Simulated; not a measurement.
**Ag3Au (I4/mmm): convergence test of the plane-wave cutoff in Python**

How high a cutoff does Ag3Au (I4/mmm) need? Wanted for Ag3Au (I4/mmm): a convergence test of the plane-wave cutoff.

Program: the Python package of the program. Level of theory: DFT r2SCAN, plane waves, PAW. These are calculated values, not measurements.

## Step 1: The structure

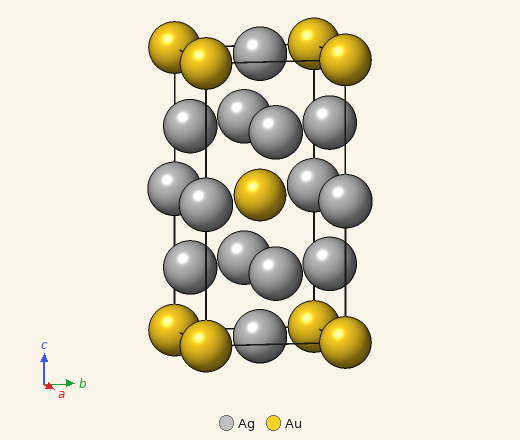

The starting structure, viewed slightly off an axis; silver light grey, gold amber. The cell is the conventional one. Atoms on cell faces are repeated.

No structure file is read: the coordinates are typed or built in the script.

## Step 2: The script

Input file ecut_ag3au.py:

```python
import csv

import dft as az

SMEARING = "Marzari-Vanderbilt"
SMEARING_WIDTH = 0.1
KMESH = (8, 8, 8)

lattice = az.Lattice.of(
    (-2.0595, 2.0595, 4.0976),
    (2.0595, -2.0595, 4.0976),
    (2.0595, 2.0595, -4.0976),
)
sites = [
    ("Ag", (0.75, 0.25, 0.5)),
    ("Ag", (0.25, 0.75, 0.5)),
    ("Ag", (0.5, 0.5, 0.0)),
    ("Au", (0.0, 0.0, 0.0)),
]
structure = az.Crystal(lattice=lattice)
for symbol, position in sites:
    structure = structure.atom(symbol, position)

setup = structure.calculation()
setup = setup.occupations(SMEARING, width=SMEARING_WIDTH)
setup = setup.functional(az.Functional.R2SCAN).kpoints(*KMESH, center="gamma")
setup = setup.stress()

rows = []
for value in [250, 300, 350, 400]:
    summary = setup.basis(value).run().report
    rows.append((value, summary["free_energy_ev"] / len(summary["lattice"]["sites"]), summary["n_iterations"], sum(summary["stress_gpa"][i][i] for i in range(3)) / 3, summary["n_pw"]))

with open("ecut.csv", "w", newline="") as handle:
    writer = csv.writer(handle)
    writer.writerow(["cutoff (eV)", "F/atom (eV)", "iterations", "P (GPa)", "plane waves"])
    writer.writerows([round(v, 5) if isinstance(v, float) else v for v in row] for row in rows)

for row in rows[:-1]:
    shift = 1000 * (row[1] - rows[-1][1])
    print(f"{row[0]}: {shift:+.2f} meV/atom" + ("  (within 1 meV)" if abs(shift) < 1 else ""))
```

## Step 3: What the engine is handed

The package turns the script's settings into the engine's input (first run):

```yaml
crystal:
  lattice:
    - [-2.0595, 2.0595, 4.0976]
    - [2.0595, -2.0595, 4.0976]
    - [2.0595, 2.0595, -4.0976]
  atoms:
    - { symbol: Ag, position: [0.75, 0.25, 0.5] }
    - { symbol: Ag, position: [0.25, 0.75, 0.5] }
    - { symbol: Ag, position: [0.5, 0.5, 0.0] }
    - { symbol: Au, position: [0.0, 0.0, 0.0] }
basis:
  ecutwfc: 250.0
kpoints:
  mp_grid:
    grid: [8, 8, 8]
    shift: [0.0, 0.0, 0.0]
hamiltonian:
  xc: r2scan
scf:
  occupations:
    method: cold
    width: 0.1
output:
  stress: true
```

## Step 4: The run

Command:

```console
$ python ecut_ag3au.py
```

What it wrote:

```text
DeckWarning: basis.ecutwfc = 250 eV is below the records' recommended 500 eV, and the density's cutoff is lower with it unless basis.ecutrho_ratio is high enough to keep the records' density cutoff: compare with a run at a higher cutoff
DeckWarning: basis.ecutwfc = 300 eV is below the records' recommended 500 eV, and the density's cutoff is lower with it unless basis.ecutrho_ratio is high enough to keep the records' density cutoff: compare with a run at a higher cutoff
DeckWarning: basis.ecutwfc = 350 eV is below the records' recommended 500 eV, and the density's cutoff is lower with it unless basis.ecutrho_ratio is high enough to keep the records' density cutoff: compare with a run at a higher cutoff
DeckWarning: basis.ecutwfc = 400 eV is below the records' recommended 500 eV, and the density's cutoff is lower with it unless basis.ecutrho_ratio is high enough to keep the records' density cutoff: compare with a run at a higher cutoff
250: +1298.04 meV/atom
300: +110.42 meV/atom
350: +5.82 meV/atom
```

(Warnings from the package without file and line.)

Run time: 53 s. Hardware: 1 thread of Arm Neoverse V2, shared host; peak memory 0.68 GiB.

ecut.csv, as written:

```csv
cutoff (eV),F/atom (eV),iterations,P (GPa),plane waves
250,-8992.5914,8,0.84191,631
300,-8993.77902,8,-0.47547,803
350,-8993.88362,8,-0.18974,1033
400,-8993.88944,8,-0.20109,1257
```

## Step 5: Inputs of later runs

The engine's inputs for the other runs:

Run 2, against run 1:

```diff
@@ -12 +12 @@
-  ecutwfc: 250.0
+  ecutwfc: 300.0
```

Run 3, against run 1:

```diff
@@ -12 +12 @@
-  ecutwfc: 250.0
+  ecutwfc: 350.0
```

Run 4, against run 1:

```diff
@@ -12 +12 @@
-  ecutwfc: 250.0
+  ecutwfc: 400.0
```

## Step 6: The runs side by side

One row for each of the 4 runs:

```tsv
run	cutoff (eV)	energy from run 4 (meV/atom)	pressure (GPa)	SCF cycles	CPU time (s)
1	250	1298.04	0.84	8	8.5
2	300	110.42	-0.48	8	10
3	350	5.82	-0.19	8	14
4	400	0.00	-0.20	8	19
```

Energies are free energies F = E - TS of the smeared occupations. 

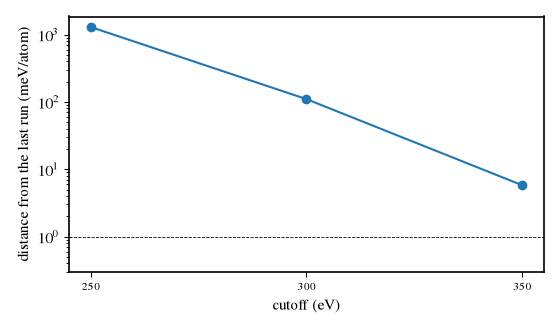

How far each run lies from the last one; the dashed line marks 1 meV/atom.

## Step 7: What came out

| quantity | value |
| --- | --- |
| runs compared | 4 |
| last run but one, from the last | +5.82 meV/atom |
| within 5 meV/atom of the last run from | no earlier run |

**Reading.** Runs 1, 2, 3, 4: each has a cutoff under the recommended one, so what rests on them isn't a property of the system. The last two runs still differ by 5.8 meV/atom, so the sweep hasn't reached convergence. The energy falls with every larger basis, as the variational principle has it. Reading the output:
- The mesh is modest for a metal, so energies can be off by several to tens of meV an atom and pressures by half a GPa or more; differences at equal mesh fare better.
- Pressure is positive in compression.
- Spin-orbit coupling, which matters for elements this heavy, is left out.
- This cell is a computed structure, which may not be the phase found in nature.
- Shifts are counted from the last row, which is itself no proven limit.
